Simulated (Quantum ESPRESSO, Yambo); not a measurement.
# A GW chain in Yambo: SnTe (Fm-3m), part 3 of 3

Wanted: ground state, empty states, screening and self-energy for SnTe (Fm-3m).

Quantum ESPRESSO 7.5 and Yambo 5.3.0; PBE and many-body steps on it, plane waves. Known limits of the many-body steps: not at the basis limit; model gap, bands may invert with spin-orbit coupling; no spin-orbit coupling; coarse k mesh.

So far. Step 3 (Bands along the symmetry lines): The gap is 0.093 eV, as in the run before at this level. Step 4 (Empty states on the mesh, 4×4×4 mesh, 283 bands): On this mesh the gap is 0.093 eV.

The database entry behind the starting cell differs from later determinations by our own check (about 0.3 % short), so it need not match the best structure at ambient conditions.

### 6. Screening and self-energy, 4×4×4 mesh, 283 bands, screening to 210.9 eV

G0W0 replaces the xc potential by the self-energy, built once from these orbitals. Only a window of levels is corrected, while the sums run over the empty bands that the input names.

This step: G0W0 on PBE, plane waves, norm-conserving pseudopotentials.

gw1.in

```
HF_and_locXC
gw0
dyson
ppa
em1d
rim_cut
RandQpts= 1000000
RandGvec= 1 RL
EXXRLvcs= 88 Ry
VXCRLvcs= 352 Ry
Chimod= "HARTREE"
% BndsRnXp
 1 | 283 |
%
NGsBlkXp= 15.5 Ry
% LongDrXp
 1 | 1 | 1 |
%
% GbndRnge
 1 | 283 |
%
DysSolver= "n"
ExtendOut
PPAPntXp= 27.21138 eV
% QPkrange
 3 | 3 | 22 | 25 |
 1 | 1 | 22 | 25 |
%
```

Started as:

```
OMP_NUM_THREADS=1 mpirun -n 4 yambo -F gw1.in -J gw1 -C gw1 > gw1.log
```

The log of the run:

```text
 Yambo, version 5.3.0

 [02] CORE Variables Setup
 =========================

  [... cell, symmetries and grids as in the set-up ...]

  [02.05] Energies & Occupations
  ==============================

  [X] === General ===
  [X] Electronic Temperature                        :  0.000000  0.000000 [eV K]
  [X] Bosonic    Temperature                        :  0.000000  0.000000 [eV K]
  [X] Finite Temperature mode                       : no
  [X] El. density                                   :  0.73527E+24 [cm-3]
  [X] Fermi Level                                   :  11.48335 [eV]

  [X] === Gaps and Widths ===
  [X] Conduction Band Min                           :  0.093469 [eV]
  [X] Valence Band Max                              :  0.000000 [eV]
  [X] Filled Bands                                  :  23
  [X] Empty Bands                                   :   24  283
  [X] Direct Gap                                    :  0.093469 [eV]
  [X] Direct Gap localized at k                     :  3
  [X] Indirect Gap                                  :  0.093469 [eV]
  [X] Indirect Gap between kpts                     :  3  3
  [X] Last valence band width                       :  3.754438 [eV]
  [X] 1st conduction band width                     :  3.246796 [eV]

 [03] Transferred momenta grid and indexing
 ==========================================

 IBZ Q-points                                      :   8
 BZ  Q-points                                      :   64

 K/Q-points units:
 rlu = crystal or reduced units; cc = cartesian coordinates; iku = interal k-units

 Q [1]          [rlu]:  0.000000  0.000000  0.000000
 Q [2]          [rlu]:  0.78548E-18  0.78548E-18  0.25000
 Q [3]          [rlu]: -0.15710E-17 -0.15710E-17 -0.50000
 Q [4]          [rlu]:  0.24960E-17  0.25000      0.25000
 Q [5]          [rlu]:  0.87758E-16  0.25000      0.50000
 Q [6]          [rlu]: -0.15710E-17  0.25000     -0.25000
 Q [7]          [rlu]: -0.49919E-17 -0.50000     -0.50000
 Q [8]          [rlu]:  0.250000 -0.500000 -0.250000

 [04] Coloumb potential Random Integration (RIM)
 ===============================================

  [04.01] RIM initialization
  ==========================

  * Diagonal components only detected *

  8 x (sBL volume)        :  0.073441 [a.u.]
  sBZ random points       :  1000000
  Points outside the sBZ  :   7987327
  RL volume               :  0.587530 [a.u.]
  Integrated volume       :  0.588462 [a.u.]

  [04.02] RIM integrals
  =====================

  Gamma point sphere radius             :  0.075962 [a.u.]
  Points outside the sphere             :   799513
  [Int_sBZ(q=0) 1/q^2]*(Vol_sBZ)^(-1/3) =:  7.764325
                                 should be <:  7.795600

  Summary of Coulomb integrals for non-metallic bands |Q|[au] RIM/Bare

  Q [1] 0.100000E-4 0.995988 * Q [2] 0.228467 1.065884
  Q [4] 0.263811 1.064776 * Q [6] 0.373085 1.027759
  Q [5] 0.437481 1.020378 * Q [3] 0.456934 1.018308
  Q [7] 0.527622 1.014848 * Q [8] 0.589900 1.011804

 [05] Dipoles
 ============

  [05.01] Setup: observables and procedures
  =========================================

 [06] Dynamic Dielectric Matrix (PPA)
 ====================================

 [WR./gw1//ndb.pp]---------------------------------------------------------------
  Brillouin Zone Q/K grids (IBZ/BZ)                :    8   64    8   64
  RL vectors                                       :   7119 [WF]
  Coulomb cutoff potential                         : none
  Electronic Temperature                           :  0.000000 [K]
  Bosonic    Temperature                           :  0.000000 [K]
  PPA    diel. fun.  energies                      : Perdew, Burke & Ernzerhof(X)+Perdew, Burke & Ernzerhof(C)
  wavefunctions                                    : Perdew, Burke & Ernzerhof(X)+Perdew, Burke & Ernzerhof(C)
  Global Gauge                                     : length
  X matrix size                                    :   531
  X band range                                     :    1  283
  X e/h energy range                               : -1.000000 -1.000000 [eV]
  X Time ordering                                  : R
  X Hxc Kernel                                     : HARTREE
  X Drude frequency                                :  0.000000  0.000000
  X poles                                          :  100.0000 [o/o]
  RL vectors in the sum                            :   7119
  [r,Vnl] included                                 : yes
  Field direction                                  :  0.577350E-5  0.577350E-5  0.577350E-5
  BZ energy Double Grid                            : no
  BZ energy DbGd points                            : 0
  BZ Q point size factor                           : -1.000000
  X Optical Averaged directions                    : none

 [07] Local Exchange-Correlation + Non-Local Fock
 ================================================

 [VXC] Plane waves :   47183
 [EXS] Plane waves :   5985

 QP @ state[ 1 ] K range:  1  1
 QP @ state[ 1 ] b range:  22  25
 QP @ state[ 2 ] K range:  3  3
 QP @ state[ 2 ] b range:  22  25

 [xc] Functional : Perdew, Burke & Ernzerhof(X)+Perdew, Burke & Ernzerhof(C)
 [xc] LIBXC used to calculate xc functional
  PP Number of Atomic Species                      :  2
  NLCC RL compoments                               :   47183
  PP Number of Atomic Species                      :  2
  NLCC RL compoments                               :   47183

 [xc] E_xc :  -38.22814 [Ha]
      E_xc :  -76.45627 [Ry]

  Local XC kind (lXC) : Perdew, Burke & Ernzerhof(X)+Perdew, Burke & Ernzerhof(C)
  Non-Local XC kind (nlXC) : Hartree-Fock

  Corrections @ K [1] :  [eV]
 <22|nlXC|22> = -14.29187 -0.41001E-17 <22|lXC|22> = -12.44775  0.18882E-15
 <23|nlXC|23> = -14.29172 -0.52368E-17 <23|lXC|23> = -12.44775 -0.23603E-16
 <24|nlXC|24> = -7.136645 -0.56438E-17 <24|lXC|24> = -11.81318  0.37764E-15
 <25|nlXC|25> = -7.135991  0.14640E-17 <25|lXC|25> = -11.81318  0.56096E-19

  Corrections @ K [3] :  [eV]
 <22|nlXC|22> = -14.32848 -0.11486E-16 <22|lXC|22> = -12.65401  0.23601E-16
 <23|nlXC|23> = -9.801041  0.45034E-17 <23|lXC|23> = -10.69261  0.47202E-16
 <24|nlXC|24> = -10.79424  0.64450E-17 <24|lXC|24> = -13.05654  0.10619E-15
 <25|nlXC|25> = -7.843428 -0.84669E-18 <25|lXC|25> = -10.89101 -0.59019E-16

 [08] Dyson equation: Newton solver
 ==================================

  [08.01] G0W0 (W PPA)
  ====================

  [  GW  ] Bands range     :    1  283
  [GW/PPA] G damping       :  0.100000 [eV]

  QP @ state[ 1 ] K range:  1  1
  QP @ state[ 1 ] b range:  22  25
  QP @ state[ 2 ] K range:  3  3
  QP @ state[ 2 ] b range:  22  25

   Sc/G bands                                       :    1  283
   Sc/G damping                                     :  0.100000 ev
   Sc bands terminator                              : no
   Sx RL components                                 :   5985

   QP @ state[ 1 ] K range                          :  1  1
   QP @ state[ 1 ] b range                          :  22  25
   QP @ state[ 2 ] K range                          :  3  3
   QP @ state[ 2 ] b range                          :  22  25
   GF energies kind                                 : Perdew, Burke & Ernzerhof(X)+Perdew, Burke & Ernzerhof(C)
   GF WF`s kind                                     : Perdew, Burke & Ernzerhof(X)+Perdew, Burke & Ernzerhof(C)
   Xs energies kind                                 : Perdew, Burke & Ernzerhof(X)+Perdew, Burke & Ernzerhof(C)
   Xs WF`s kind                                     : Perdew, Burke & Ernzerhof(X)+Perdew, Burke & Ernzerhof(C)

 [11] Game Over & Game summary
```

This step gave:

```yaml
g0w0_gap_on_the_points_computed: 0.1146 eV
starting_gap_on_the_mesh: 0.09347 eV
k_of_the_valence_top: 0, 0, -0.5
k_of_the_conduction_bottom: 0, 0, -0.5
least_direct_g0w0_gap_on_the_computed_points: 0.1146 eV
z_at_the_valence_top: 0.7911
z_at_the_conduction_bottom: 0.7850
```

The gap on the mesh goes from 0.09 eV to 0.11 eV, a correction of +0.02 eV.

Limits: finite bands, cutoff and mesh; model gap, bands may invert with spin-orbit coupling; no spin-orbit coupling; coarse k mesh. v1 is the top filled band, c1 the lowest empty one. Levels before and after the correction, in eV, zero at the valence-band top of each column:

|  | conduction bottom | valence top |
| --- | --- | --- |
| Kohn-Sham | 0.09 | 0.00 |
| G0W0 | 0.11 | 0.00 |

```csv
,level,energy (eV)
Kohn-Sham,(0 0 -0.5) v2,-1.821
Kohn-Sham,(0 0 -0.5) v1,0.000
Kohn-Sham,(0 0 -0.5) c1,0.093
Kohn-Sham,(0 0 -0.5) c2,0.357
G0W0,(0 0 -0.5) v2,-2.034
G0W0,(0 0 -0.5) v1,0.000
G0W0,(0 0 -0.5) c1,0.115
G0W0,(0 0 -0.5) c2,0.332
```

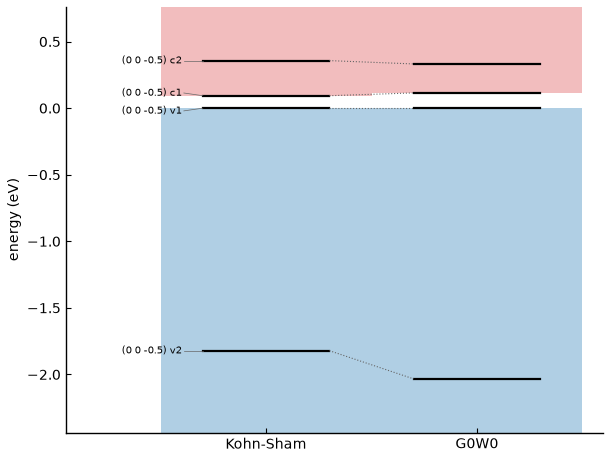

Levels before and after the correction. Shaded: valence and conduction bands.

### 7. Where the time went

Times are wall times on the hardware named with each run, good to a factor of about two.

| step | time | memory (GiB) |
| --- | --- | --- |
| ground state | 14 s | 0.36 |
| bands along the symmetry lines | 8.8 s | 0.29 |
| empty states on the mesh | 44 s | 0.8 |

### 8. Results

| Quantity | Value |
| --- | --- |
| PBE gap | 0.09 eV, direct |
| G0W0 gap on the mesh | 0.11 eV |
| GW settings | 4×4×4 mesh, 283 bands, screening to 210.9 eV, Godby-Needs plasmon pole |
| known limits | not at the basis limit; model gap, bands may invert with spin-orbit coupling; no spin-orbit coupling; coarse k mesh |

**Reading.** G0W0 moves the gap on the mesh from 0.09 eV to 0.11 eV (+0.02 eV), with Z of 0.79 and 0.78 at the edges. Only 2 of the mesh's irreducible points were corrected, so a valley elsewhere could overtake. The dearest step here is «screening and self-energy». Bands and cutoff are finite, so the gap is not at the basis limit. The miss can reach some tenths of an eV and take either sign; the mesh is an error of its own. In the G0W0 run levels were corrected at 2 k points alone, so a gap called «on the mesh» is the least over those, and an edge elsewhere would be missed. The 4×4×4 mesh is coarse for this cell, which bears on the long-range parts of exchange and screening. With atoms this heavy and so narrow a gap, spin-orbit coupling can invert the bands. These scalar-relativistic gaps are then model values, not to be set against experiment, and a spin-orbit change taken from DFT can't simply be added.

[Paths, hosts, dates, memory and timing lines, banners, echoed tables and standing remarks are left out of the program output.]

[Logs are printed without paths, hosts, clocks, repeated set-up lines and the standing remarks that a program may print on its own settings, such as how far it seeks lower states.]

[Runs of the session that timed out or met a known fault of the program may be left out.]

[Hosts, paths, dates, database ids (printed as entryN), source tags and the programs' standing remarks are cut or masked in the printed files.]
